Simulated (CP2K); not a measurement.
# C3H6O (acetone): PBE/DZVP-MOLOPT-SR-GTH (core potential)

Aim: the vertical ionisation energy of C3H6O (acetone) at PBE/DZVP-MOLOPT-SR-GTH (core potential), from 2 runs. 

The calculation is run with CP2K 2026.2.

**The experiment to reproduce.**

NIST CCCBDB quotes, for the gas: dipole moment 2.88 D.

The runs below are set against these values where they give the same quantity.

### Step 1. The system as given

C3H6O has 10 atoms, charge 0, and is taken as a singlet. As SMILES, `CC(C)=O`. The shape is that of a PBE0-D4/def2-TZVP optimisation.

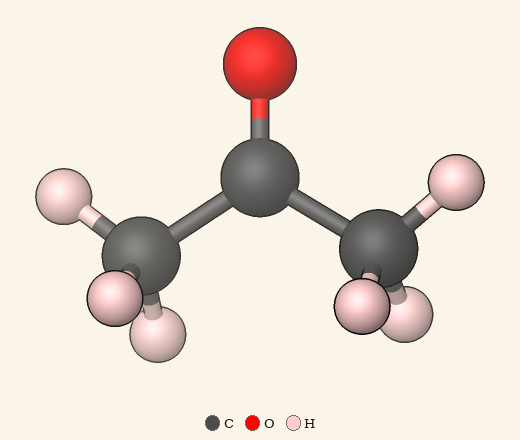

Viewed from a chosen angle; carbon dark grey, oxygen red, hydrogen pink.

### Step 2. The energy at PBE/DZVP-MOLOPT-SR-GTH (core potential)

Contents of job.inp:

```
&GLOBAL
  PROJECT_NAME job
  RUN_TYPE ENERGY
  PRINT_LEVEL MEDIUM
&END GLOBAL

&FORCE_EVAL
  METHOD Quickstep
  &DFT
    BASIS_SET_FILE_NAME BASIS_MOLOPT
    POTENTIAL_FILE_NAME GTH_POTENTIALS
    CHARGE 0
    MULTIPLICITY 1
    ! Quickstep
    &QS
      METHOD GPW
      EPS_DEFAULT 1.0E-10
    &END QS
    &MGRID
      CUTOFF 400
      REL_CUTOFF 50
      NGRIDS 4
    &END MGRID
    ! cluster boundary conditions
    &POISSON
      PERIODIC NONE
      POISSON_SOLVER MULTIPOLE
    &END POISSON
    ! SCF settings
    &SCF
      SCF_GUESS ATOMIC
      EPS_SCF 1.0E-06
      MAX_SCF 50
      &OT ON
        MINIMIZER DIIS
        PRECONDITIONER FULL_ALL
      &END OT
      &OUTER_SCF
        EPS_SCF 1.0E-06
        MAX_SCF 5
      &END OUTER_SCF
    &END SCF
    ! functional
    &XC
      &XC_FUNCTIONAL PBE
      &END XC_FUNCTIONAL
    &END XC
    &PRINT
      &MOMENTS
        PERIODIC F
        REFERENCE COM
        MAX_MOMENT 1
      &END MOMENTS
      &MO_CUBES
        NLUMO 5
        NHOMO -1
        WRITE_CUBE F
      &END MO_CUBES
      &HIRSHFELD OFF
      &END HIRSHFELD
    &END PRINT
  &END DFT
  &SUBSYS
    &CELL
      ABC [angstrom] 10.1 10.2 10.2
      PERIODIC NONE
    &END CELL
    &COORD
      C     -0.763500     0.843700    -0.605500
      C      0.498000     0.046700    -0.400600
      C      0.525100    -0.866200     0.797100
      O      1.435000     0.134800    -1.154100
      H     -1.637300     0.186500    -0.611300
      H     -0.898500     1.540800     0.227000
      H     -0.707800     1.399400    -1.539600
      H     -0.233900    -1.646100     0.683600
      H      1.506700    -1.325600     0.895800
      H      0.276100    -0.314000     1.707400
    &END COORD
    &TOPOLOGY
      &CENTER_COORDINATES
      &END CENTER_COORDINATES
    &END TOPOLOGY
    &KIND C
      BASIS_SET DZVP-MOLOPT-SR-GTH-q4
      POTENTIAL GTH-PBE-q4
    &END KIND
    &KIND O
      BASIS_SET DZVP-MOLOPT-SR-GTH-q6
      POTENTIAL GTH-PBE-q6
    &END KIND
    &KIND H
      BASIS_SET DZVP-MOLOPT-SR-GTH-q1
      POTENTIAL GTH-PBE-q1
    &END KIND
  &END SUBSYS
&END FORCE_EVAL
```

The run is started by

```
$ OMP_NUM_THREADS=1 cp2k.psmp job.inp > job.out
```

Standard output (excerpt; [...] marks lines left out):

```text
CP2K| version string:                                       CP2K version 2026.2
[...]
 GLOBAL| Method name                                                        CP2K
[...]
 GLOBAL| Run type                                                         ENERGY
[...]
 DFT| Spin restricted Kohn-Sham (RKS) calculation                            RKS
 DFT| Multiplicity                                                             1
[...]
 DFT| Charge                                                                   0
[...]
 FUNCTIONAL| PBE:
 QS| Method:                                                                 GPW
[...]
 QS| Density cutoff [a.u.]:                                                200.0
[...]
 QS| Relative density cutoff [a.u.]:                                        25.0
[...]
                             - Atoms:                                         10
[...]
                             - Spherical basis functions:                     82
[...]
 Number of electrons:                                                         24
[...]
     1 OT DIIS     0.15E+00    4.9     0.20635649       -33.7508975168 -3.38E+01
[...]
    29 OT DIIS     0.15E+00    4.7     0.00000067       -36.6580336039 -4.73E-11
  *** SCF run converged in    29 steps ***
[...]
  Overlap energy of the core charge distribution:               0.00000232990795
  Self energy of the core charge distribution:                -89.99407461251086
  Core Hamiltonian energy:                                     27.44909082806586
  Hartree energy:                                              36.77883092061131
  Exchange-correlation energy:                                -10.89188306997216
  Total energy:                                               -36.65803360389791
[...]
                     Mulliken Population Analysis
 #  Atom  Element  Kind  Atomic population                           Net charge
       1     C        1          4.291687                             -0.291687
       2     C        1          3.703282                              0.296718
       3     C        1          4.291671                             -0.291671
       4     O        2          6.262059                             -0.262059
       5     H        3          0.909344                              0.090656
       6     H        3          0.907554                              0.092446
       7     H        3          0.908748                              0.091252
       8     H        3          0.907561                              0.092439
       9     H        3          0.908772                              0.091228
      10     H        3          0.909322                              0.090678
 # Total charge                             24.000000                  0.000000
[...]
  Dipole moment [Debye]
    X= -0.2237574E+01 Y= -0.2089742E+00 Z=  0.1799558E+01  Total=      2.8790304
[...]
 HOMO - LUMO gap [eV] :    4.138691
 ENERGY| Total FORCE_EVAL ( QS ) energy [hartree]            -36.658033603897906
[...]
```

It took 2.5 min on 1 thread of AMD EPYC (Zen 3), shared host; peak memory 0.85 GiB.

### Step 3. The doublet cation at the same level

Contents of job.inp:

```
&GLOBAL
    PROJECT_NAME job
    RUN_TYPE ENERGY
    PRINT_LEVEL MEDIUM
&END GLOBAL

&FORCE_EVAL
    METHOD Quickstep
    &DFT
        BASIS_SET_FILE_NAME BASIS_MOLOPT
        POTENTIAL_FILE_NAME GTH_POTENTIALS
        CHARGE 1
        MULTIPLICITY 2
        LSD T
        &QS
            METHOD GPW
            EPS_DEFAULT 1.0E-10
        &END QS
        &MGRID
            CUTOFF 400
            REL_CUTOFF 50
            NGRIDS 4
        &END MGRID
        &POISSON
            PERIODIC NONE
            POISSON_SOLVER MULTIPOLE
        &END POISSON
        # self-consistent field
        &SCF
            SCF_GUESS ATOMIC
            EPS_SCF 1.0E-06
            MAX_SCF 80
            ADDED_MOS 10
            &DIAGONALIZATION
                ALGORITHM STANDARD
            &END DIAGONALIZATION
            &MIXING
                METHOD BROYDEN_MIXING
                ALPHA 0.4
                NBUFFER 4
            &END MIXING
        &END SCF
        &XC
            &XC_FUNCTIONAL PBE
            &END XC_FUNCTIONAL
        &END XC
        # extra output
        &PRINT
            &MOMENTS
                PERIODIC F
                REFERENCE COM
                MAX_MOMENT 1
            &END MOMENTS
            &MO ON
                ENERGIES T
                OCCUPATION_NUMBERS T
                NDIGITS 6
                &EACH
                    QS_SCF 0
                &END EACH
                ADD_LAST NUMERIC
            &END MO
            &HIRSHFELD OFF
            &END HIRSHFELD
        &END PRINT
    &END DFT
    &SUBSYS
        &CELL
            ABC 10.1 10.2 10.2
            PERIODIC NONE
        &END CELL
        &COORD
            C      4.351800     5.996350     4.410600
            C      5.613300     5.199350     4.615500
            C      5.640400     4.286450     5.813200
            O      6.550300     5.287450     3.862000
            H      3.478000     5.339150     4.404800
            H      4.216800     6.693450     5.243100
            H      4.407500     6.552050     3.476500
            H      4.881400     3.506550     5.699700
            H      6.622000     3.827050     5.911900
            H      5.391400     4.838650     6.723500
        &END COORD
        &KIND C
            BASIS_SET DZVP-MOLOPT-SR-GTH-q4
            POTENTIAL GTH-PBE-q4
        &END KIND
        &KIND O
            BASIS_SET DZVP-MOLOPT-SR-GTH-q6
            POTENTIAL GTH-PBE-q6
        &END KIND
        &KIND H
            BASIS_SET DZVP-MOLOPT-SR-GTH-q1
            POTENTIAL GTH-PBE-q1
        &END KIND
    &END SUBSYS
&END FORCE_EVAL
```

The run is started by

```
$ OMP_NUM_THREADS=1 cp2k.psmp -i job.inp > job.out 2>&1
```

Standard output (excerpt; [...] marks lines left out):

```text
CP2K| version string:                                       CP2K version 2026.2
[...]
 GLOBAL| Method name                                                        CP2K
[...]
 GLOBAL| Run type                                                         ENERGY
[...]
 DFT| Spin unrestricted (spin-polarized) Kohn-Sham calculation               UKS
 DFT| Multiplicity                                                             2
[...]
 DFT| Charge                                                                   1
[...]
 FUNCTIONAL| PBE:
 QS| Method:                                                                 GPW
[...]
 QS| Density cutoff [a.u.]:                                                200.0
[...]
 QS| Relative density cutoff [a.u.]:                                        25.0
[...]
                             - Atoms:                                         10
[...]
                             - Spherical basis functions:                     82
[...]
 Number of electrons:                                                         12
[...]
     1 NoMix/Diag. 0.40E+00    9.0     0.42294033       -35.0156170594 -3.50E+01
[...]
    27 Broy./Diag. 0.40E+00   10.3     0.00000030       -36.3118180836  1.08E-05
  *** SCF run converged in    27 steps ***
[...]
  Overlap energy of the core charge distribution:               0.00000232990795
  Self energy of the core charge distribution:                -89.99407461251086
  Core Hamiltonian energy:                                     26.96224022385726
  Hartree energy:                                              37.23383013680442
  Exchange-correlation energy:                                -10.51381616164212
  Total energy:                                               -36.31181808358335
[...]
  Ideal and single determinant S**2 :                    0.750000       0.754149
[...]
  Dipole moment [Debye]
    X= -0.2002354E+01 Y= -0.1883330E+00 Z=  0.1610207E+01  Total=      2.5763646
 ENERGY| Total FORCE_EVAL ( QS ) energy [hartree]            -36.311818083583347
[...]
```

It took 4.6 min on 1 thread of AMD EPYC (Zen 3), shared host; peak memory 1.8 GiB.

### Step 4. Outcome

Level: PBE/DZVP-MOLOPT-SR-GTH (core potential).

| quantity | value |
| --- | --- |
| singlet C3H6O: total energy | -36.65803 Eh |
| singlet C3H6O: dipole moment | 2.88 D |
| singlet C3H6O: HOMO energy | -5.52 eV |
| singlet C3H6O: LUMO energy | -1.38 eV |
| singlet C3H6O: HOMO–LUMO gap | 4.14 eV |
| doublet cation: total energy | -36.31182 Eh |
| doublet cation: HOMO energy (highest over α and β) | -15.08 eV |
| doublet cation: LUMO energy (lowest over α and β) | -13.18 eV |
| doublet cation: ⟨S²⟩ | 0.754 |
| vertical ionisation energy (to the doublet cation) | 9.421 eV |

**Reading.** The vertical ionisation energy comes to 9.42 eV (909 kJ/mol). −ε(HOMO) before ionisation, 5.52 eV, is 3.90 eV below this ionisation energy. At PBE/DZVP-MOLOPT-SR-GTH: Experiment gives 2.88 D for the dipole moment (NIST CCCBDB), so the computed value is within 0.01 D.
